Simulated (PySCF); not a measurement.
# C2 (SMILES [C]#[C]) at 5 levels

Wanted: a comparison of 5 runs (BLYP/cc-pV(D+d)Z, BLYP/cc-pVDZ, BLYP/cc-pV(T+d)Z, BLYP/cc-pVTZ, BLYP/cc-pVQZ) of C2. The job is set up through a Python script.

Program for the calculation: PySCF 2.14.0.

**What is known from experiment.**

Q: What is the electron affinity?
A: Photoelectron imaging of mass-selected C$_2^-$ at 355 nm gives an adiabatic value of $3.2727 \pm 0.0004$ eV, from a fitted band origin [1]. Zero-point energy raises it by roughly 0.005 eV over the difference between the potential minima, well beyond the error bar.

Q: How far above the ground state is the first excited state?
A: The $a\,^3\Pi_u$ term energy $T_e$ is $718.318 \pm 0.001$ cm$^{-1}$, quoted from flame-emission work and used to calibrate the electron affinity [1].

Q: What is the vibrational frequency?
A: The harmonic constant $\omega_e$ of the ground state, quoted from earlier work, is $1854.5 \pm 0.8$ cm$^{-1}$ [1].

Q: How strong is the bond?
A: A measured dissociation energy of 602 kJ/mol is quoted [1]. Counted from the lowest vibrational level, a dissociation energy is about 11 kJ/mol smaller than the well depth.

Q: Where does C$_2$ absorb in the ultraviolet?
A: In neon ice at 6.5 K, the 0–0 transition from the ground state to the $D\,^1\Sigma_u^+$ state (Mulliken system) appears at 232.2 nm [3]. In solid argon, a band assigned to C$_2$ from earlier literature lies at 238.5 nm [2]. The different hosts probably account for the gap.

Sources

[1] "The dicarbon bonding puzzle viewed with photoelectron imaging" (2019, doi:10.1038/s41467-019-13039-y)
[2] "Laboratory experiments on the low temperature formation of carbonaceous grains in the ISM" (2017, arXiv:1710.08445)
[3] "Separate silicate and carbonaceous solids formed from mixed atomic and molecular species diffusing in neon ice" (2020, arXiv:2002.10728)

This is context; the session makes no direct comparison.

### 1 The molecule

C2: 2 atoms, total charge 0, spin state singlet. SMILES: `[C]#[C]`. The coordinates come from a GFN2-xTB relaxation.

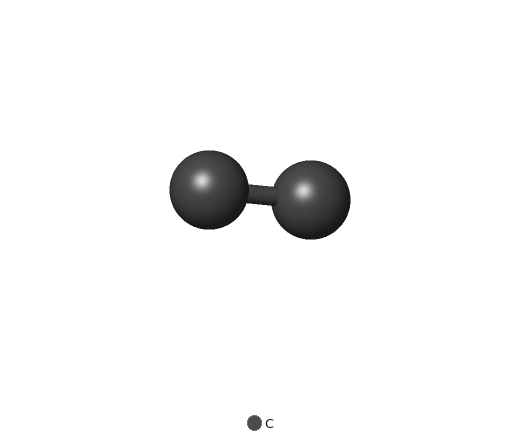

The structure, seen from a chosen angle (carbon dark grey).

### 2 The charge distribution at BLYP/cc-pV(D+d)Z (run 1)

Contents of geometry.xyz:

```xyz
2

C      0.000000     0.000000     0.000000
C      0.000000     0.000000     1.160760
```

Contents of calc.py:

```python
import numpy
from pyscf import gto, scf, dft, lo

mol = gto.M(
    atom='geometry.xyz',
    max_memory=1860,
    charge=0,
    verbose=4,
    basis='cc-pv(d+d)z',
    spin=0,
)

ks = dft.RKS(mol)
ks.xc = 'blyp'
ks.conv_tol = 1e-10
ks.grids.level = 4
ks.kernel()
if not ks.converged:
    ks = ks.newton().run(ks.mo_coeff, ks.mo_occ)

e_tot = ks.e_tot
print('E(%s) = %.9f' % ('BLYP', e_tot))
ks.analyze()
quad = ks.quad_moment()
occ = ks.mo_coeff[:, ks.mo_occ > 0]
iaos = lo.vec_lowdin(lo.iao.iao(mol, occ), ks.get_ovlp())
c = iaos.T @ ks.get_ovlp() @ occ
pop_iao, q_iao = scf.hf.mulliken_pop(lo.iao.reference_mol(mol), (c * ks.mo_occ[ks.mo_occ > 0]) @ c.T, numpy.eye(c.shape[0]), verbose=0)
print('IAO charges', numpy.round(q_iao, 4))
```

Started as:

```
OMP_NUM_THREADS=1 python calc.py
```

Log:

```text
PySCF version 2.14.0

[INPUT] num. atoms = 2
[INPUT] num. electrons = 12
[INPUT] charge = 0
[INPUT] spin (= nelec alpha-beta = 2S) = 0
[INPUT] symmetry False subgroup None
[INPUT] Mole.unit = angstrom
[INPUT] Symbol           X                Y                Z      unit          X                Y                Z       unit  Magmom
[INPUT]  1 C      0.000000000000   0.000000000000   0.000000000000 AA    0.000000000000   0.000000000000   0.000000000000 Bohr   0.0
[INPUT]  2 C      0.000000000000   0.000000000000   1.160760000000 AA    0.000000000000   0.000000000000   2.193518496350 Bohr   0.0

nuclear repulsion = 16.4119883465316
number of shells = 6
number of NR pGTOs = 52
number of NR cGTOs = 28
basis = cc-pv(d+d)z
ecp = {}

[... 56 lines left out ...]
Total Energy =                         -75.865620123910205
[... 2 lines left out ...]
Two-electron Energy =                   41.260805174517898
[... 4 lines left out ...]
MO #1   energy= -10.0059001866535  occ= 2
[... 2 lines left out ...]
MO #4   energy= -0.353264916280191 occ= 2
[... 2 lines left out ...]
MO #7   energy= -0.279995577283523 occ= 0
[... 2 lines left out ...]
MO #10  energy= 0.255904765026178  occ= 0
[... 2 lines left out ...]
MO #13  energy= 0.395126924247675  occ= 0
[... 2 lines left out ...]
MO #16  energy= 0.523128730200052  occ= 0
[... 2 lines left out ...]
MO #19  energy= 0.949612180745046  occ= 0
[... 2 lines left out ...]
MO #22  energy= 1.11799738939213   occ= 0
[... 2 lines left out ...]
MO #25  energy= 1.74199207254929   occ= 0
MO #26  energy= 1.81543793799186   occ= 0
MO #27  energy= 1.81543793809763   occ= 0
MO #28  energy= 2.18866275823792   occ= 0
 ** Mulliken pop on meta-lowdin orthogonal AOs  **
 ** Mulliken pop  **
pop of  0 C 1s            1.99988
pop of  0 C 2s            1.19299
pop of  0 C 3s            0.00592
pop of  0 C 2px           0.99570
pop of  0 C 2py           0.99570
pop of  0 C 2pz           0.78801
pop of  0 C 3px           0.00258
pop of  0 C 3py           0.00258
pop of  0 C 3pz           0.00837
pop of  0 C 3dxy          0.00000
pop of  0 C 3dyz          0.00172
pop of  0 C 3dz^2         0.00483
pop of  0 C 3dxz          0.00172
pop of  0 C 3dx2-y2       0.00000
pop of  1 C 1s            1.99988
pop of  1 C 2s            1.19299
pop of  1 C 3s            0.00592
pop of  1 C 2px           0.99570
pop of  1 C 2py           0.99570
pop of  1 C 2pz           0.78801
pop of  1 C 3px           0.00258
pop of  1 C 3py           0.00258
pop of  1 C 3pz           0.00837
pop of  1 C 3dxy          0.00000
pop of  1 C 3dyz          0.00172
pop of  1 C 3dz^2         0.00483
pop of  1 C 3dxz          0.00172
pop of  1 C 3dx2-y2       0.00000
 ** Mulliken atomic charges  **
charge of    0C =      0.00000
charge of    1C =     -0.00000
Dipole moment(X, Y, Z, Debye): -0.00000, -0.00000, -0.00000
Traceless quadrupole moment (Debye*A):

IAO charges [ 0. -0.]
```

Run time: 1.6 s. Hardware: 1 thread of Intel Xeon 6975P-C (Granite Rapids), shared host; peak memory 0.18 GiB.

Atomic charges (e):

```csv
atom,Mulliken,IAO
C1,+0.000,+0.000
C2,-0.000,-0.000
```

### 3 Energy and one-electron properties at BLYP/cc-pVDZ (run 2)

Contents of calc.py:

```python
import numpy
from pyscf import gto, scf, dft, lo

molecule = gto.Mole()
molecule.atom = '''
C      0.000000     0.000000     0.000000
C      0.000000     0.000000     2.193518
'''
molecule.verbose = 4
molecule.charge = 0
molecule.basis = 'cc-pvdz'
molecule.max_memory = 1860
molecule.unit = 'bohr'
molecule.build()

myscf = dft.RKS(molecule)
myscf.xc = 'blyp'
myscf.grids.level = 4
myscf.conv_tol = 1e-10
myscf.kernel()
if not myscf.converged:
    myscf = myscf.newton().run(myscf.mo_coeff, myscf.mo_occ)

energy = myscf.e_tot
print('E(%s) = %.9f' % ('BLYP', energy))
dip = myscf.dip_moment()
pop, q = myscf.mulliken_pop()
quad = myscf.quad_moment()
occ = myscf.mo_coeff[:, myscf.mo_occ > 0]
iaos = lo.vec_lowdin(lo.iao.iao(molecule, occ), myscf.get_ovlp())
c = iaos.T @ myscf.get_ovlp() @ occ
pop_iao, q_iao = scf.hf.mulliken_pop(lo.iao.reference_mol(molecule), (c * myscf.mo_occ[myscf.mo_occ > 0]) @ c.T, numpy.eye(c.shape[0]), verbose=0)
print('IAO charges', numpy.round(q_iao, 4))
```

Started as:

```
OMP_NUM_THREADS=1 python calc.py
```

Log:

```text
PySCF version 2.14.0

[INPUT] num. atoms = 2
[INPUT] num. electrons = 12
[INPUT] charge = 0
[INPUT] spin (= nelec alpha-beta = 2S) = 0
[INPUT] symmetry False subgroup None
[INPUT] Mole.unit = bohr
[INPUT] Symbol           X                Y                Z      unit          X                Y                Z       unit  Magmom
[INPUT]  1 C      0.000000000000   0.000000000000   0.000000000000 AA    0.000000000000   0.000000000000   0.000000000000 Bohr   0.0
[INPUT]  2 C      0.000000000000   0.000000000000   1.160759737343 AA    0.000000000000   0.000000000000   2.193518000000 Bohr   0.0

nuclear repulsion = 16.411992060243
number of shells = 10
number of NR pGTOs = 52
number of NR cGTOs = 28
basis = cc-pvdz
ecp = {}

[... 36 lines left out ...]
WARN: HOMO -0.250540257436249 == LUMO -0.250540257436245
[... 14 lines left out ...]
  HOMO = -0.29138215282958  LUMO = -0.279995571017415  gap/eV = 0.30984
Extra cycle  E= -75.8656200130371  delta_E= -4.26e-14  |g|= 3.71e-08  |ddm|= 9.88e-08
converged SCF energy = -75.8656200130371
E(BLYP) = -75.865620013
Dipole moment(X, Y, Z, Debye): -0.00000,  0.00000, -0.00000
 ** Mulliken pop  **
pop of  0 C 1s            2.01220
pop of  0 C 2s            0.79226
pop of  0 C 3s            0.50986
pop of  0 C 2px           0.66721
pop of  0 C 2py           0.66721
pop of  0 C 2pz           0.42270
pop of  0 C 3px           0.32035
pop of  0 C 3py           0.32035
pop of  0 C 3pz           0.25212
pop of  0 C 3dxy          0.00000
pop of  0 C 3dyz          0.01244
pop of  0 C 3dz^2         0.01086
pop of  0 C 3dxz          0.01244
pop of  0 C 3dx2-y2       0.00000
pop of  1 C 1s            2.01220
pop of  1 C 2s            0.79226
pop of  1 C 3s            0.50986
pop of  1 C 2px           0.66721
pop of  1 C 2py           0.66721
pop of  1 C 2pz           0.42270
pop of  1 C 3px           0.32035
pop of  1 C 3py           0.32035
pop of  1 C 3pz           0.25212
pop of  1 C 3dxy          0.00000
pop of  1 C 3dyz          0.01244
pop of  1 C 3dz^2         0.01086
pop of  1 C 3dxz          0.01244
pop of  1 C 3dx2-y2       0.00000
 ** Mulliken atomic charges  **
charge of    0C =      0.00000
charge of    1C =     -0.00000
Traceless quadrupole moment (Debye*A):

IAO charges [ 0. -0.]
```

It took 1.5 s on 1 thread of Intel Xeon 6975P-C (Granite Rapids), shared host; peak memory 0.18 GiB.

Atomic charges (e):

```csv
atom,Mulliken,IAO
C1,+0.000,+0.000
C2,-0.000,-0.000
```

Runs 3 to 4 aren't shown in full; the table further down has their settings and results.

### 4 The charge distribution at BLYP/cc-pVQZ (run 5)

Changes to geometry.xyz since step 2:

```diff
@@ -1,3 +1,3 @@
 2
-
+C2
 C      0.000000     0.000000     0.000000
```

Contents of calc.py:

```python
import numpy
from pyscf import gto, scf, dft, lo

mol = gto.M(
    atom='geometry.xyz',
    max_memory=1860,
    basis='cc-pvqz',
    verbose=3,
    spin=0,
)

calc0 = dft.RKS(mol, xc='blyp')
calc0.grids.level = 4
calc0.conv_tol = 1e-10
calc0.kernel()
if not calc0.converged:
    calc0 = calc0.newton().run(calc0.mo_coeff, calc0.mo_occ)

etot = calc0.e_tot
print('E = %.10f Eh' % etot)
dip = calc0.dip_moment()
pop, q = calc0.mulliken_pop()
quad = calc0.quad_moment()
occ = calc0.mo_coeff[:, calc0.mo_occ > 0]
iaos = lo.vec_lowdin(lo.iao.iao(mol, occ), calc0.get_ovlp())
c = iaos.T @ calc0.get_ovlp() @ occ
pop_iao, q_iao = scf.hf.mulliken_pop(lo.iao.reference_mol(mol), (c * calc0.mo_occ[calc0.mo_occ > 0]) @ c.T, numpy.eye(c.shape[0]), verbose=0)
print('IAO charges', numpy.round(q_iao, 4))
```

Started as:

```
OMP_NUM_THREADS=1 python calc.py
```

Log:

```text
converged SCF energy = -75.896954668063
E = -75.8969546681 Eh
Dipole moment(X, Y, Z, Debye): -0.00000,  0.00000, -0.00000
 ** Mulliken pop  **
pop of  0 C 1s            2.01344
pop of  0 C 2s           -0.06675
pop of  0 C 3s            0.43571
pop of  0 C 4s            0.77346
pop of  0 C 5s            0.19028
pop of  0 C 2px           0.10072
pop of  0 C 2py           0.10072
pop of  0 C 2pz           0.06387
pop of  0 C 3px           0.31512
pop of  0 C 3py           0.31512
pop of  0 C 3pz           0.19801
pop of  0 C 4px           0.41475
pop of  0 C 4py           0.41475
pop of  0 C 4pz           0.25478
pop of  0 C 5px           0.15154
pop of  0 C 5py           0.15154
pop of  0 C 5pz           0.13282
pop of  0 C 3dxy         -0.00000
pop of  0 C 3dyz          0.00099
pop of  0 C 3dz^2         0.00138
pop of  0 C 3dxz          0.00099
pop of  0 C 3dx2-y2      -0.00000
pop of  0 C 4dxy          0.00000
pop of  0 C 4dyz          0.00823
pop of  0 C 4dz^2         0.00340
pop of  0 C 4dxz          0.00823
pop of  0 C 4dx2-y2       0.00000
pop of  0 C 5dxy          0.00000
pop of  0 C 5dyz          0.00430
pop of  0 C 5dz^2         0.00216
pop of  0 C 5dxz          0.00430
pop of  0 C 5dx2-y2       0.00000
pop of  0 C 4f-3          0.00000
pop of  0 C 4f-2          0.00000
pop of  0 C 4f-1          0.00073
pop of  0 C 4f+0          0.00027
pop of  0 C 4f+1          0.00073
pop of  0 C 4f+2          0.00000
pop of  0 C 4f+3          0.00000
pop of  0 C 5f-3         -0.00000
pop of  0 C 5f-2          0.00000
pop of  0 C 5f-1          0.00310
pop of  0 C 5f+0         -0.00231
pop of  0 C 5f+1          0.00310
pop of  0 C 5f+2          0.00000
pop of  0 C 5f+3         -0.00000
pop of  0 C 5g-4          0.00000
pop of  0 C 5g-3          0.00000
pop of  0 C 5g-2          0.00000
pop of  0 C 5g-1          0.00051
pop of  0 C 5g+0         -0.00052
pop of  0 C 5g+1          0.00051
pop of  0 C 5g+2          0.00000
pop of  0 C 5g+3          0.00000
pop of  0 C 5g+4          0.00000
pop of  1 C 1s            2.01344
pop of  1 C 2s           -0.06675
pop of  1 C 3s            0.43571
pop of  1 C 4s            0.77346
pop of  1 C 5s            0.19028
pop of  1 C 2px           0.10072
pop of  1 C 2py           0.10072
pop of  1 C 2pz           0.06387
pop of  1 C 3px           0.31512
pop of  1 C 3py           0.31512
pop of  1 C 3pz           0.19801
pop of  1 C 4px           0.41475
pop of  1 C 4py           0.41475
pop of  1 C 4pz           0.25478
pop of  1 C 5px           0.15154
pop of  1 C 5py           0.15154
pop of  1 C 5pz           0.13282
pop of  1 C 3dxy         -0.00000
pop of  1 C 3dyz          0.00099
pop of  1 C 3dz^2         0.00138
pop of  1 C 3dxz          0.00099
pop of  1 C 3dx2-y2      -0.00000
pop of  1 C 4dxy          0.00000
pop of  1 C 4dyz          0.00823
pop of  1 C 4dz^2         0.00340
pop of  1 C 4dxz          0.00823
pop of  1 C 4dx2-y2       0.00000
pop of  1 C 5dxy          0.00000
pop of  1 C 5dyz          0.00430
pop of  1 C 5dz^2         0.00216
pop of  1 C 5dxz          0.00430
pop of  1 C 5dx2-y2       0.00000
pop of  1 C 4f-3          0.00000
pop of  1 C 4f-2          0.00000
pop of  1 C 4f-1          0.00073
pop of  1 C 4f+0          0.00027
pop of  1 C 4f+1          0.00073
pop of  1 C 4f+2          0.00000
pop of  1 C 4f+3          0.00000
pop of  1 C 5f-3         -0.00000
pop of  1 C 5f-2          0.00000
pop of  1 C 5f-1          0.00310
pop of  1 C 5f+0         -0.00231
pop of  1 C 5f+1          0.00310
pop of  1 C 5f+2          0.00000
pop of  1 C 5f+3         -0.00000
pop of  1 C 5g-4          0.00000
pop of  1 C 5g-3          0.00000
pop of  1 C 5g-2          0.00000
pop of  1 C 5g-1          0.00051
pop of  1 C 5g+0         -0.00052
pop of  1 C 5g+1          0.00051
pop of  1 C 5g+2          0.00000
pop of  1 C 5g+3          0.00000
pop of  1 C 5g+4          0.00000
 ** Mulliken atomic charges  **
charge of    0C =      0.00000
charge of    1C =     -0.00000
Traceless quadrupole moment (Debye*A):

IAO charges [ 0. -0.]
```

It took 4.5 s on 1 thread of Intel Xeon 6975P-C (Granite Rapids), shared host; peak memory 0.49 GiB.

Atomic charges (e):

```csv
atom,Mulliken,IAO
C1,+0.000,+0.000
C2,-0.000,-0.000
```

### 5 All runs side by side

```csv
run,level,energy (Eh),dipole moment (D),HOMO energy (eV),LUMO energy (eV),wall time
1,BLYP/cc-pV(D+d)Z,-75.865620,0.00,-7.93,-7.62,1.6 s
2,BLYP/cc-pVDZ,-75.865620,0.00,-7.93,-7.62,1.5 s
3,BLYP/cc-pV(T+d)Z,-75.891437,0.00,-8.11,-7.82,2.6 s
4,BLYP/cc-pVTZ,-75.891437,0.00,-8.11,-7.82,2.4 s
5,BLYP/cc-pVQZ,-75.896955,0.00,-8.15,-7.86,4.5 s
```

### 6 Summary of results

```
            quantity         value
 run 5: total energy  -75.89695 Eh
run 5: dipole moment        0.00 D
  run 5: HOMO energy      -8.15 eV
  run 5: LUMO energy      -7.86 eV
run 5: HOMO–LUMO gap       0.29 eV
```

What this shows: The HOMO–LUMO gap runs from 0.29 eV (BLYP/cc-pVQZ) to 0.31 eV (BLYP/cc-pVDZ). All runs together took 13 s, the longest 4.5 s.
